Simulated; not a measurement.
**CH₃Br (triplet): one geometry, many settings at distance Br1–H2 along a hydrogen transfer = 1.797 Å**

What do other methods and options give for CH₃Br (triplet) at this geometry, and how long do they take?

Program: an electronic-structure code, Gaussian basis. Level of theory: the settings change from run to run. These are calculated values, not measurements.

8 further runs of the same task are left out: 1 for a mislabelled method, 7 that didn't finish.

## Step 1: The geometry

The geometry derives from fragments relaxed apart (PBE0/def2-TZVP) and kept rigid, so it is no stationary point. A hydrogen atom is moved between rigid fragments. No spin-orbit coupling is included. The filled d shell of Br may be among the frozen orbitals whatever the setting's name suggests; the logs give the count.

5 atoms, charge 0, spin multiplicity 3.

Atoms are counted from 1 here; the program's logs count them from 0.

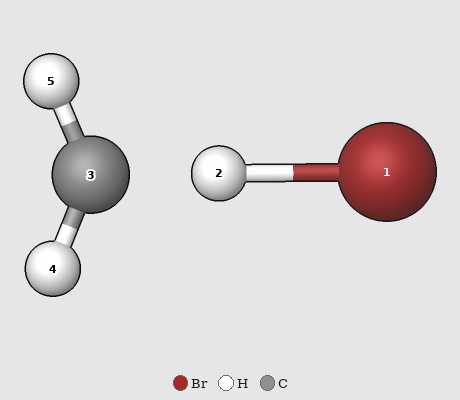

The geometry (bromine red, hydrogen white, carbon grey); atoms are numbered from 1 in the order of the file.

As a file:

```
Br   -0.49623    0.00000    0.00000
H     1.30077    0.00000    0.00000
C     2.67377    0.00000    0.00000
H     3.08824    0.00000    0.99616
H     3.08824    0.00000   -0.99616
```

## Step 2: HF/cc-pVDZ

in.yaml reads:

```yaml
crystal:
  periodic: [false, false, false]
  atoms:
    - {symbol: Br, position_ang: [-0.496227, 0.000000, 0.000000]}
    - {symbol: H, position_ang: [1.300773, 0.000000, 0.000000]}
    - {symbol: C, position_ang: [2.673773, 0.000000, 0.000000]}
    - {symbol: H, position_ang: [3.088241, 0.000000, 0.996161]}
    - {symbol: H, position_ang: [3.088241, 0.000000, -0.996161]}
basis:
  gaussian: {orbitals: cc-pVDZ, fitting: {mean_field: def2-universal-jkfit}}
magnetization: {spin_polarized: false, initial_magnetization: 2}
hamiltonian: {xc: hf}
output: {orbitals: {seedname: orbitals}}
```

Command:

```
dft run in.yaml --threads 1 --pin off --events-out ev --progress --plain --max-ram 2393MiB
```

The program printed:

```text
Functional definition: HF
  name "HF"
  cite "Fock, Z. Phys. 61, 126 (1930) doi:10.1007/BF01340294"
  parent pbe
  exchange = exact_x
  correlation = 0
395 factors; integrals over basis functions are off by at most 2.6e-1 eV
mean field evaluation 1: about -71071.8439 eV, gradient 1.2e1 eV
mean field evaluation 2: about -71072.5072 eV, gradient 4.8e0 eV
mean field evaluation 4: about -71072.6219 eV, gradient 6.4e-1 eV
mean field evaluation 8: about -71072.6411 eV, gradient 8.2e-4 eV
mean field evaluation 16: about -71072.3958 eV, gradient 1.0e0 eV
mean field evaluation 32: about -71060.6244 eV, gradient 2.4e0 eV
mean field -71072.64107918 eV, -2611.8713848934 hartree, gradient 1.5e-5 eV, S^2 2.000000; 3 other end points of the search recorded, 0 dependent functions left out
reference -71072.64107918 eV, -2611.8713848934 hartree; 23, 21 occupied and 33, 35 virtual orbitals, 395 factors
Total energy: -71072.64107918 eV, -2611.8713848934 hartree
```

Wall time 0.45 s (1 thread of AMD EPYC 9R45, shared host).

## Step 3: CASSCF(6,4)/cc-pVDZ

in.yaml: that of step 2 with these lines changed.

```diff
@@ -9,5 +9,5 @@
 basis:
-  gaussian: {orbitals: cc-pVDZ, fitting: {mean_field: def2-universal-jkfit}}
+  gaussian: {orbitals: cc-pVDZ}
 magnetization: {spin_polarized: false, initial_magnetization: 2}
-hamiltonian: {xc: hf}
-output: {orbitals: {seedname: orbitals}}
+correlation: {active_space: {window: {electrons: 6, orbitals: 4}, states: [{multiplicity: 3, weights: [1, 1, 1, 0.5]}], root: 0}}
+accuracy: high
```

Launched as before.

The program printed:

```text
Functional definition: HF
  name "HF"
  cite "Fock, Z. Phys. 61, 126 (1930) doi:10.1007/BF01340294"
  parent pbe
  exchange = exact_x
  correlation = 0
1124 factors; integrals over basis functions are off by at most 4.7e-9 eV
mean field evaluation 1: about -71071.8198 eV, gradient 1.2e1 eV
mean field evaluation 2: about -71071.8433 eV, gradient 1.2e1 eV
mean field evaluation 4: about -71072.5945 eV, gradient 1.9e0 eV
mean field evaluation 8: about -71072.6307 eV, gradient 4.0e-1 eV
mean field evaluation 16: about -71072.6423 eV, gradient 6.1e-6 eV
mean field evaluation 32: about -71059.8167 eV, gradient 2.9e1 eV
mean field evaluation 64: about -71071.7154 eV, gradient 4.7e-7 eV
mean field evaluation 96: about -71071.7154 eV, gradient 3.9e-2 eV
mean field evaluation 128: about -71067.3574 eV, gradient 3.3e-3 eV
mean field evaluation 160: about -71067.3574 eV, gradient 2.4e-8 eV
mean field -71072.64227641 eV, -2611.8714288910 hartree, gradient 8.9e-8 eV, S^2 2.000000; 16 other end points of the search recorded, 0 dependent functions left out
reference -71072.64227641 eV, -2611.8714288910 hartree; 23, 21 occupied and 33, 35 virtual orbitals, 1124 factors
state -71071.96454878 eV, -2611.8465228599 hartree
state -71071.67385151 eV, -2611.8358399321 hartree
state -71071.66610567 eV, -2611.8355552777 hartree
state -71065.01683985 eV, -2611.5911992659 hartree
Total energy: -71071.96454878 eV, -2611.8465228599 hartree
```

Wall time 3.5 s (1 thread of AMD EPYC 9R45, shared host).

From the report: 16 determinants; active occupations (of the averaged states) 1.71, 1.57, 1.57, 1.14.

## Step 4: MRCISD+Q(10,6)/STO-3G

in.yaml: that of step 3 with these lines changed.

```diff
@@ -9,5 +9,5 @@
 basis:
-  gaussian: {orbitals: cc-pVDZ}
+  gaussian: {orbitals: STO-3G}
 magnetization: {spin_polarized: false, initial_magnetization: 2}
-correlation: {active_space: {window: {electrons: 6, orbitals: 4}, states: [{multiplicity: 3, weights: [1, 1, 1, 0.5]}], root: 0}}
-accuracy: high
+hamiltonian: {pseudopotentials: {relativity: none}}
+correlation: {method: fic_mrcisd_q, electrons: all, active_space: {window: {electrons: 10, orbitals: 6}}}
```

The command is unchanged.

The program printed:

```text
Functional definition: HF
  name "HF"
  cite "Fock, Z. Phys. 61, 126 (1930) doi:10.1007/BF01340294"
  parent pbe
  exchange = exact_x
  correlation = 0
276 factors; integrals over basis functions are off by at most 2.3e-5 eV
mean field evaluation 1: about -70303.0277 eV, gradient 1.0e1 eV
mean field evaluation 2: about -70303.0495 eV, gradient 1.0e1 eV
mean field evaluation 4: about -70304.5169 eV, gradient 1.5e0 eV
mean field evaluation 8: about -70304.5899 eV, gradient 1.6e-1 eV
mean field evaluation 16: about -70303.8192 eV, gradient 1.7e-2 eV
mean field evaluation 32: about -70304.5886 eV, gradient 1.8e-1 eV
mean field evaluation 64: about -70303.0280 eV, gradient 1.0e1 eV
mean field -70304.59035888 eV, -2583.6460415259 hartree, gradient 6.0e-6 eV, S^2 2.000000; 10 other end points of the search recorded, 0 dependent functions left out
reference -70304.59035888 eV, -2583.6460415259 hartree; 23, 21 occupied and 3, 5 virtual orbitals, 276 factors
state -70304.59103286 eV, -2583.6460662941 hartree
contracted CI cycle   1: correlation 0.00000000 eV, 0.0000000000 hartree, residual 9.64e0 eV
contracted CI cycle   2: correlation -2.03962354 eV, -0.0749547825 hartree, residual 2.53e0 eV
contracted CI cycle   3: correlation -2.17448213 eV, -0.0799107445 hartree, residual 6.39e-1 eV
contracted CI cycle   4: correlation -2.18010747 eV, -0.0801174717 hartree, residual 1.57e-1 eV
contracted CI cycle   5: correlation -2.18048903 eV, -0.0801314940 hartree, residual 4.12e-2 eV
contracted CI cycle   6: correlation -2.18051377 eV, -0.0801324031 hartree, residual 1.29e-2 eV
contracted CI cycle   7: correlation -2.18051531 eV, -0.0801324598 hartree, residual 3.64e-3 eV
contracted CI cycle   8: correlation -2.18051547 eV, -0.0801324654 hartree, residual 1.06e-3 eV
state -70304.59103286 eV, -2583.6460662941 hartree; corrected -70306.91117959 eV, -2583.7313301139 hartree
WARN: 4 active orbitals are nearly empty or full. The corrections depend on them more than the energy does, and are more stable in an active space without them
Total energy: -70306.91117959 eV, -2583.7313301139 hartree
```

Run time: 0.78 s. Hardware: 1 thread of AMD EPYC 9R45, shared host.

From the report: 8 determinants; active occupations 2.00, 2.00, 2.00, 2.00, 1.00, 1.00. The report marks this result as in doubt.

## Step 5: BCCD(T)/cc-pVDZ

in.yaml reads:

```yaml
crystal:
  periodic: [false, false, false]
  atoms:
    - {symbol: Br, position_ang: [-0.496227, 0.000000, 0.000000]}
    - {symbol: H, position_ang: [1.300773, 0.000000, 0.000000]}
    - {symbol: C, position_ang: [2.673773, 0.000000, 0.000000]}
    - {symbol: H, position_ang: [3.088241, 0.000000, 0.996161]}
    - {symbol: H, position_ang: [3.088241, 0.000000, -0.996161]}
basis:
  gaussian: {orbitals: cc-pVDZ}
magnetization: {spin_polarized: true, initial_magnetization: 2}
hamiltonian: {xc: {name: PBE}, pseudopotentials: {relativity: none}}
correlation: {method: bccd_t, electrons: outside_noble_gas}
scf: {lower_state_search: full}
output: {forces: true}
```

The command is unchanged.

The program printed:

```text
Functional definition: PBE
  name "PBE"
  cite "Perdew, Burke & Ernzerhof, Phys. Rev. Lett. 77, 3865 (1996) doi:10.1103/PhysRevLett.77.3865"
  parent pbe
  parameter kappa = 0.804
  parameter beta = 0.06672455060314922
  exchange = pbe_x(kappa = kappa, mu = beta*pi^2/3)
  correlation = pbe_c(beta = beta)
579 factors; integrals over basis functions are off by at most 1.9e-3 eV
mean field evaluation 1: about -71091.3178 eV, gradient 5.4e1 eV
mean field evaluation 2: about -71091.3162 eV, gradient 5.4e1 eV
mean field evaluation 4: about -71113.9197 eV, gradient 1.7e1 eV
mean field evaluation 8: about -71115.6420 eV, gradient 2.8e-1 eV
mean field evaluation 16: about -71115.6430 eV, gradient 1.3e-5 eV
mean field evaluation 32: about -71113.6423 eV, gradient 9.5e0 eV
mean field evaluation 64: about -71115.6311 eV, gradient 1.0e0 eV
mean field evaluation 96: about -71092.4598 eV, gradient 1.3e1 eV
mean field evaluation 128: about -71115.6429 eV, gradient 7.8e-2 eV
mean field evaluation 160: about -71115.5426 eV, gradient 3.7e0 eV
mean field evaluation 192: about -71113.9883 eV, gradient 1.6e1 eV
mean field -71115.64297488 eV, -2613.4516754128 hartree, gradient 2.0e-6 eV, S^2 2.008361; 13 other end points of the search recorded, 0 dependent functions left out
15 core orbitals not correlated: weight in the atoms' cores, before any rotation towards them, 1.000 or more for the frozen orbitals, at most 0.000 for the correlated occupied ones
reference -71072.49352461 eV, -2611.8659623629 hartree; 8, 6 occupied and 33, 35 virtual orbitals, 579 factors
second order -6.61700209 eV of doubles, -0.28352477 eV of singles
cycle   1  -7.46080203 eV  change   -5.6e-1 eV  update   5.4e-2
cycle   2  -7.62526368 eV  change   -1.6e-1 eV  update   2.1e-2
cycle   3  -7.67845548 eV  change   -5.3e-2 eV  update   1.0e-2
cycle   4  -7.68144449 eV  change   -3.0e-3 eV  update   4.7e-3
cycle   5  -7.68164269 eV  change   -2.0e-4 eV  update   2.3e-3
cycle   6  -7.68156815 eV  change    7.5e-5 eV  update   9.7e-4
cycle   7  -7.68162816 eV  change   -6.0e-5 eV  update   3.8e-4
cycle   8  -7.68162469 eV  change    3.5e-6 eV  update   1.6e-4
cycle   9  -7.68153166 eV  change    9.3e-5 eV  update   5.8e-5
cycle  10  -7.68152512 eV  change    6.5e-6 eV  update   2.0e-5
cycle  11  -7.68152083 eV  change    4.3e-6 eV  update   6.8e-6
cycle  12  -7.68151808 eV  change    2.8e-6 eV  update   2.7e-6
cycle  13  -7.68151848 eV  change   -4.0e-7 eV  update   9.8e-7
cycle  14  -7.68151833 eV  change    1.5e-7 eV  update   4.5e-7
perturbative correction -0.14841896 eV, -0.0054542962 hartree
the calculation of the forces begins
Total energy: -71080.32346189 eV, -2612.1537072509 hartree
Atom 0 at    -0.496227     0.000000     0.000000 Å, force     0.234730    -0.000000     0.000000 eV/Å
Atom 1 at     1.300773     0.000000     0.000000 Å, force     2.195790    -0.000000     0.000000 eV/Å
Atom 2 at     2.673773     0.000000     0.000000 Å, force    -3.425203     0.000000    -0.000000 eV/Å
Atom 3 at     3.088241     0.000000     0.996161 Å, force     0.497342     0.000000     0.391837 eV/Å
Atom 4 at     3.088241     0.000000    -0.996161 Å, force     0.497342    -0.000000    -0.391837 eV/Å
Dipole moment:     0.384445     0.000000    -0.000000 e Å
```

Run time: 7.5 s. Hardware: 1 thread of AMD EPYC 9R45, shared host; peak memory 0.27 GiB.

From the report: ⟨S²⟩ of the determinant 2.008 (pure triplet: 2.00); correlation -7.8299 eV; largest double amplitude 0.07.

(Part 1 of 2 ends here.)
